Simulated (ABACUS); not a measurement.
# Bi: band-structure run

System: Bi (Im-3m, 1 atom in the cell).
Method: Kohn-Sham DFT of a periodic cell, TASK, SG15 ONCV 1.2 PBE, no spin polarisation (ABACUS 3.10.1).

The structure derives from a Materials Project entry. It belongs to a series of runs on one base structure; here: bands on the converged density.

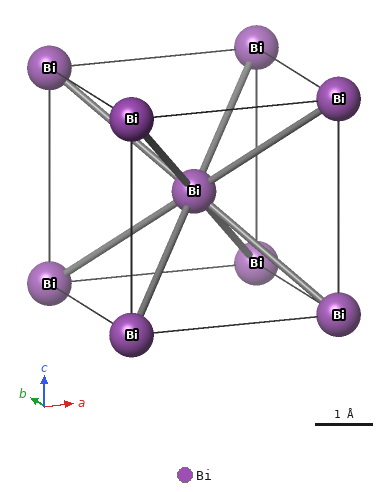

Fig. 1: The input geometry (ball-and-stick view of the cell 2 times as large as that of the calculation, set on its symmetry axes, seen slightly off an axis).

The input:
```
INPUT_PARAMETERS
suffix              Bi
calculation         nscf
basis_type          pw
pseudo_dir          ./
symmetry            -1
dft_functional      MGGA_X_TASK+LDA_C_PW
ecutwfc             76.0
pseudo_rcut         10
nspin               1
nbands              18
ks_solver           dav
smearing_method     fd
smearing_sigma      0.00367493
scf_thr             1e-08
scf_nmax            100
mixing_type         broyden
mixing_beta         0.7
mixing_tau          1
init_chg            file
pw_diag_thr         1e-07
out_band            1
kpar                4
```

File STRU:
```
ATOMIC_SPECIES
Bi 208.9804 Bi_ONCV_PBE-1.2.upf

LATTICE_CONSTANT
1.8897261246

LATTICE_VECTORS
-1.9814305318 1.9814305318 1.9814305318
1.9814305318 -1.9814305318 1.9814305318
1.9814305318 1.9814305318 -1.9814305318

ATOMIC_POSITIONS
Cartesian

Bi
0.0
1
0.0000000000 0.0000000000 0.0000000000 1 1 1
```

File KPT:
```
K_POINTS
8
Line
0.00000000 0.00000000 0.00000000 10 // G
0.50000000 -0.50000000 0.50000000 10 // H
0.00000000 0.00000000 0.50000000 10 // N
0.00000000 0.00000000 0.00000000 10 // G
0.25000000 0.25000000 0.25000000 10 // P
0.50000000 -0.50000000 0.50000000 1 // H
0.25000000 0.25000000 0.25000000 10 // P
0.00000000 0.00000000 0.50000000 1 // N
```

Machine: 4 threads of Intel Xeon @ 2.50GHz (Skylake/Cascade Lake), 16 GiB of memory available, shared host.

Command:
```bash
OMP_NUM_THREADS=1 mpirun -np 4 abacus > log
```

Output:
```
ABACUS v3.10.1

               Atomic-orbital Based Ab-initio Computation at UStc

 ------------------------------------------------------------------------------------

 READING GENERAL INFORMATION
                           global_out_dir = OUT.Bi/
                           global_in_card = INPUT
                               pseudo_dir = ./
                              orbital_dir =
                                    DSIZE = 4
                                    GSIZE = 1

 READING UNITCELL INFORMATION
                                    ntype = 1
                  lattice constant (Bohr) = 1.88973
              lattice constant (Angstrom) = 1

 READING ATOM TYPE 1
                               atom label = Bi
                      L=0, number of zeta = 1
                      L=1, number of zeta = 1
                      L=2, number of zeta = 1
             number of atom for this type = 1

                        TOTAL ATOM NUMBER = 1
CARTESIAN COORDINATES ( UNIT =       1.889726124600 Bohr ).
    atom                   x                   y                   z     mag                  vx                  vy                  vz
tauc_Bi1            0.0000000000        0.0000000000        0.0000000000  0.0000        0.0000000000        0.0000000000        0.0000000000

                          Volume (Bohr^3) = 209.987
                             Volume (A^3) = 31.1169

 Lattice vectors: (Cartesian coordinate: in unit of a_0)
             -1.98143            +1.98143            +1.98143
             +1.98143            -1.98143            +1.98143
             +1.98143            +1.98143            -1.98143
 Reciprocal vectors: (Cartesian coordinate: in unit of 2 pi/a_0)
                   +0           +0.252343           +0.252343
            +0.252343                  +0           +0.252343
            +0.252343           +0.252343                  +0
 The esolver type has been set to : ksdft_pw

                PAO radial cut off (Bohr) = 10

 Read in pseudopotential file is Bi_ONCV_PBE-1.2.upf
                     pseudopotential type = NC
          exchange-correlation functional = PBE
                 nonlocal core correction = 0
                        valence electrons = 15
                                     lmax = 3
                           number of zeta = 0
                     number of projectors = 8
                           L of projector = 0
                           L of projector = 0
                           L of projector = 1
                           L of projector = 1
                           L of projector = 2
                           L of projector = 2
                           L of projector = 3
                           L of projector = 3
 XC functional updated to : MGGA_X_TASK+LDA_C_PW
          exchange-correlation functional = MGGA_X_TASK+LDA_C_PW
     initial pseudo atomic orbital number = 0

 SETUP THE ELECTRONS NUMBER
            electron number of element Bi = 15
      total electron number of element Bi = 15
            AUTOSET number of electrons:  = 15
                           occupied bands = 8
                                   NBANDS = 18
                                   NLOCAL = 9

%%%%%%%%%%%%%%%%%%%%%%%%%%%%%%%%%%%%%%%%%%%%%%%%%%%%%%%%%%%%%%%%%%%%%%%%%%%%%%%%%%%%%%%%%%%%%%%%%%%%%%%%%%
 Warning: the number of valence electrons in pseudopotential > 5 for Bi: [Xe] 4f14 5d10 6s2 6p3
 Pseudopotentials with additional electrons can yield (more) accurate outcomes, but may be less efficient.
 If you're confident that your chosen pseudopotential is appropriate, you can safely ignore this warning.
%%%%%%%%%%%%%%%%%%%%%%%%%%%%%%%%%%%%%%%%%%%%%%%%%%%%%%%%%%%%%%%%%%%%%%%%%%%%%%%%%%%%%%%%%%%%%%%%%%%%%%%%%%

 SETUP THE PLANE WAVE BASIS
 energy cutoff for charge/potential (unit:Ry) = 304
            fft grid for charge/potential = [ 36, 36, 36 ]
                        fft grid division = [ 1, 1, 1 ]
        big fft grid for charge/potential = [ 36, 36, 36 ]
                                     nbxx = 46656
                                     nrxx = 46656

 SETUP PLANE WAVES FOR CHARGE/POTENTIAL
                    number of plane waves = 18749
                         number of sticks = 949

 PARALLEL PW FOR CHARGE/POTENTIAL
     PROC   COLUMNS(POT)             PW
        1            949          18749
 --------------- sum -------------------
        1            949          18749
                            number of |g| = 200
                                  max |g| = 27.3811
                                  min |g| = 0

----------- Double Check Mixing Parameters Begin ------------
mixing_type: broyden
mixing_beta: 0.7
mixing_gg0: 1
mixing_gg0_min: 0.1
mixing_ndim: 8
----------- Double Check Mixing Parameters End ------------

 SETUP K-POINTS
                                    nspin = 1
                                   nkstot = 62
K-POINTS DIRECT COORDINATES
 KPOINTS    DIRECT_X    DIRECT_Y    DIRECT_Z  WEIGHT
       1  0.00000000  0.00000000  0.00000000  1.0000
       2  0.05000000 -0.05000000  0.05000000  1.0000
       3  0.10000000 -0.10000000  0.10000000  1.0000
       4  0.15000000 -0.15000000  0.15000000  1.0000
       5  0.20000000 -0.20000000  0.20000000  1.0000
       6  0.25000000 -0.25000000  0.25000000  1.0000
       7  0.30000000 -0.30000000  0.30000000  1.0000
       8  0.35000000 -0.35000000  0.35000000  1.0000
       9  0.40000000 -0.40000000  0.40000000  1.0000
      10  0.45000000 -0.45000000  0.45000000  1.0000
      11  0.50000000 -0.50000000  0.50000000  1.0000
      12  0.45000000 -0.45000000  0.50000000  1.0000
      13  0.40000000 -0.40000000  0.50000000  1.0000
      14  0.35000000 -0.35000000  0.50000000  1.0000
      15  0.30000000 -0.30000000  0.50000000  1.0000
      16  0.25000000 -0.25000000  0.50000000  1.0000
      17  0.20000000 -0.20000000  0.50000000  1.0000
      18  0.15000000 -0.15000000  0.50000000  1.0000
      19  0.10000000 -0.10000000  0.50000000  1.0000
      20  0.05000000 -0.05000000  0.50000000  1.0000
      21  0.00000000  0.00000000  0.50000000  1.0000
      22  0.00000000  0.00000000  0.45000000  1.0000
      23  0.00000000  0.00000000  0.40000000  1.0000
      24  0.00000000  0.00000000  0.35000000  1.0000
      25  0.00000000  0.00000000  0.30000000  1.0000
      26  0.00000000  0.00000000  0.25000000  1.0000
      27  0.00000000  0.00000000  0.20000000  1.0000
      28  0.00000000  0.00000000  0.15000000  1.0000
      29  0.00000000  0.00000000  0.10000000  1.0000
      30  0.00000000  0.00000000  0.05000000  1.0000
[... 32 further k points ...]

           k-point number in this process = 16
       minimum distributed K point number = 15

[... K-POINTS CARTESIAN COORDINATES: 16 rows ...]

[... K-POINTS DIRECT COORDINATES: 16 rows ...]

 SETUP PLANE WAVES FOR WAVE FUNCTIONS
     energy cutoff for wavefunc (unit:Ry) = 76
              fft grid for wave functions = [ 36, 36, 36 ]
                    number of plane waves = 3055
                         number of sticks = 283

 PARALLEL PW FOR WAVE FUNCTIONS
     PROC   COLUMNS(POT)             PW
        1            283           3055
 --------------- sum -------------------
        1            283           3055

 SETUP NONLOCAL PSEUDOPOTENTIALS IN PLANE WAVE BASIS
 Bi non-local projectors:
 projector 1 L=0
 projector 2 L=0
 projector 3 L=1
 projector 4 L=1
 projector 5 L=2
 projector 6 L=2
 projector 7 L=3
 projector 8 L=3
      TOTAL NUMBER OF NONLOCAL PROJECTORS = 32

 Init Non-Local PseudoPotential table :
 Init Non-Local-Pseudopotential done.

                                     npwx = 2382

 -------------------------------------------
 NONSELF-CONSISTENT
 -------------------------------------------
                                 init_chg = file
 try to read charge from file
 Read in the charge density: OUT.Bi//Bi-CHARGE-DENSITY.restart
 try to read kinetic energy density from file
 Read in the kinetic energy density: OUT.Bi//Bi-TAU-DENSITY.restart

 PW ALGORITHM --------------- ION=   1  ELEC=   1--------------------------------
 k(1/62) Iter steps (avg)=13 threshold=1e-07
 k(2/62) Iter steps (avg)=13 threshold=1e-07
 k(3/62) Iter steps (avg)=14 threshold=1e-07
 k(4/62) Iter steps (avg)=17 threshold=1e-07
 k(5/62) Iter steps (avg)=25 threshold=1e-07
 k(6/62) Iter steps (avg)=25 threshold=1e-07
 k(7/62) Iter steps (avg)=25 threshold=1e-07
 k(8/62) Iter steps (avg)=25 threshold=1e-07
 k(9/62) Iter steps (avg)=22 threshold=1e-07
 k(10/62) Iter steps (avg)=20 threshold=1e-07
 k(11/62) Iter steps (avg)=21 threshold=1e-07
 k(12/62) Iter steps (avg)=20 threshold=1e-07
 k(13/62) Iter steps (avg)=20 threshold=1e-07
 k(14/62) Iter steps (avg)=24 threshold=1e-07
 k(15/62) Iter steps (avg)=27 threshold=1e-07
 k(16/62) Iter steps (avg)=28 threshold=1e-07
[... levels at 16 k points of this process ...]

 Density error is 0.00000000000
                          Error Threshold = 1.00000000000e-07
----------------------------------------------------------
     Energy           Rydberg                 eV
----------------------------------------------------------
 E_KohnSham     -133.0015119612      -1809.5784052878
 E_KS(sigma->0) -133.0013594588      -1809.5763303854
 E_Harris       -133.0015119612      -1809.5784052878
 E_band         -2.2299252898        -30.3396900551
 E_one_elec     -36.4561311947       -496.0111112838
 E_Hartree      25.7560126263        350.4285294771
 E_xc           -12.9596657275       -176.3252980696
 E_Ewald        -109.3414226603      -1487.6663756068
 E_entropy(-TS) -0.0003050049        -0.0041498047
 E_descf        0.0000000000         0.0000000000
 E_exx          0.0000000000         0.0000000000
 E_Fermi        0.9956927103         13.5470943165
----------------------------------------------------------

 charge density convergence is achieved
 final etot is -1809.5784053 eV
 EFERMI = 13.547094316 eV

 STATE ENERGY(eV) AND OCCUPATIONS    NSPIN == 1
 1/16 kpoint (Cartesian) = 0.0000 0.0000 0.0000 (2315 pws)
       1       -6.63573      0.0322581
       2       -6.63573      0.0322581
       3       -6.63573      0.0322581
       4       -6.37340      0.0322581
       5       -6.37340      0.0322581
       6       -2.91251      0.0322581
       7        19.0418    6.06193e-50
       8        19.0418    6.06193e-50
       9        19.0418    6.06193e-50
      10        26.2823        0.00000
      11        29.8196        0.00000
      12        29.8196        0.00000
      13        29.8196        0.00000
      14        32.3397        0.00000
      15        32.3397        0.00000
      16        32.3397        0.00000
      17        33.3779        0.00000
      18        33.3779        0.00000

 2/16 kpoint (Cartesian) = 0.0000 0.025234 0.0000 (2331 pws)
       1       -6.62912      0.0322581
       2       -6.62912      0.0322581
       3       -6.62544      0.0322581
       4       -6.38169      0.0322581
       5       -6.37213      0.0322581
       6       -2.80930      0.0322581
       7        18.3791    3.45183e-44
       8        18.8137    5.79876e-48
       9        18.8137    5.79876e-48
      10        26.9724        0.00000
      11        29.0282        0.00000
      12        29.5163        0.00000
      13        29.5163        0.00000
      14        32.3793        0.00000
      15        33.1456        0.00000
      16        33.1456        0.00000
      17        33.6669        0.00000
      18        34.3806        0.00000

 3/16 kpoint (Cartesian) = 0.0000 0.050469 0.0000 (2343 pws)
       1       -6.60901      0.0322581
       2       -6.60901      0.0322581
       3       -6.59557      0.0322581
       4       -6.40576      0.0322581
       5       -6.37180      0.0322581
       6       -2.50220      0.0322581
       7        16.9526    8.48061e-32
       8        18.1693    2.29428e-42
       9        18.1693    2.29428e-42
      10        27.6528        0.00000
      11        28.3880        0.00000
      12        29.2627        0.00000
      13        29.2627        0.00000
      14        32.5016        0.00000
      15        34.5520        0.00000
      16        34.8526        0.00000
      17        34.8526        0.00000
      18        36.3779        0.00000

 4/16 kpoint (Cartesian) = 0.0000 0.075703 0.0000 (2339 pws)
       1       -6.57480      0.0322581
       2       -6.57480      0.0322581
       3       -6.54902      0.0322581
       4       -6.44347      0.0322581
       5       -6.38065      0.0322581
       6       -2.00139      0.0322581
       7        15.4121    2.04058e-18
       8        17.2233    3.78347e-34
       9        17.2233    3.78347e-34
      10        26.3198        0.00000
      11        29.4617        0.00000
      12        29.4617        0.00000
      13        29.7434        0.00000
      14        32.7152        0.00000
      15        35.5840        0.00000
      16        36.8951        0.00000
      17        36.8951        0.00000
      18        38.7022        0.00000

 5/16 kpoint (Cartesian) = 0.0000 0.10094 0.0000 (2342 pws)
       1       -6.52659      0.0322581
       2       -6.52659      0.0322581
       3       -6.49139      0.0322581
       4       -6.49030      0.0322581
       5       -6.40668      0.0322581
       6       -1.33041      0.0322581
       7        14.0345    1.88484e-06
       8        16.1271    1.25628e-24
       9        16.1271    1.25628e-24
      10        25.1486        0.00000
      11        30.1134        0.00000
      12        30.1134        0.00000
      13        30.8349        0.00000
      14        33.0315        0.00000
      15        34.5280        0.00000
      16        39.0307        0.00000
      17        39.0307        0.00000
      18        40.9396        0.00000

 6/16 kpoint (Cartesian) = 0.0000 0.12617 0.0000 (2350 pws)
       1       -6.54498      0.0322581
       2       -6.46618      0.0322581
       3       -6.46618      0.0322581
       4       -6.45332      0.0322581
       5       -6.42519      0.0322581
       6      -0.532316      0.0322581
       7        12.9367      0.0322579
       8        15.0171    5.49752e-15
       9        15.0171    5.49752e-15
      10        24.1647        0.00000
      11        31.1351        0.00000
      12        31.1351        0.00000
      13        31.2001        0.00000
      14        32.5386        0.00000
      15        33.4594        0.00000
      16        41.0567        0.00000
      17        41.0567        0.00000
      18        43.5079        0.00000

[... levels at 10 further k points ...]

 --------------------------------------------
 !FINAL_ETOT_IS -1809.578405287758 eV
 --------------------------------------------

 Output bands in file: OUT.Bi/BANDS_1.dat
```

Standard output:
```
ABACUS v3.10.1

               Atomic-orbital Based Ab-initio Computation at UStc

 dft_functional readin is: MGGA_X_TASK+LDA_C_PW
 dft_functional in pseudopot file is: PBE
 Please make sure this is what you need

%%%%%%%%%%%%%%%%%%%%%%%%%%%%%%%%%%%%%%%%%%%%%%%%%%%%%%%%%%%%%%%%%%%%%%%%%%%%%%%%%%%%%%%%%%%%%%%%%%%%%%%%%
 Warning: the number of valence electrons in pseudopotential > 5 for Bi: [Xe] 4f14 5d10 6s2 6p3
 Pseudopotentials with additional electrons can yield (more) accurate outcomes, but may be less efficient.
 If you're confident that your chosen pseudopotential is appropriate, you can safely ignore this warning.
%%%%%%%%%%%%%%%%%%%%%%%%%%%%%%%%%%%%%%%%%%%%%%%%%%%%%%%%%%%%%%%%%%%%%%%%%%%%%%%%%%%%%%%%%%%%%%%%%%%%%%%%%

 UNIFORM GRID DIM        : 36 * 36 * 36
 UNIFORM GRID DIM(BIG)   : 36 * 36 * 36
func,idMGGA_X_TASK 707
func,idLDA_C_PW 12
 ---------------------------------------------------------
 ---------------------------------------------------------
 SPIN    KPOINTS         PROCESSORS  THREADS
 1       62              4           4
 ---------------------------------------------------------
 Use plane wave basis
 ---------------------------------------------------------
 ELEMENT NATOM       XC
 Bi      1
 ---------------------------------------------------------
 Initial plane wave basis and FFT box
 ---------------------------------------------------------
 -------------------------------------------
 NONSELF-CONSISTENT :
 -------------------------------------------
 START CHARGE      : file
 ITER       ETOT/eV          EDIFF/eV         DRHO         DKIN     TIME/s
 DA1     -1.80957841e+03   0.00000000e+00   0.0000e+00   0.0000e+00  22.61
```

Summary:

```tsv
quantity	value
outcome	converged
space group (tolerance 0.01 Å)	Im-3m (229)
electrons treated	15
Fermi energy of the self-consistent step	14.085 eV
wall time	23 s (CPU time 92 s)
peak memory	0.36 GiB
```

Spin–orbit coupling is left out, which matters for Bi.
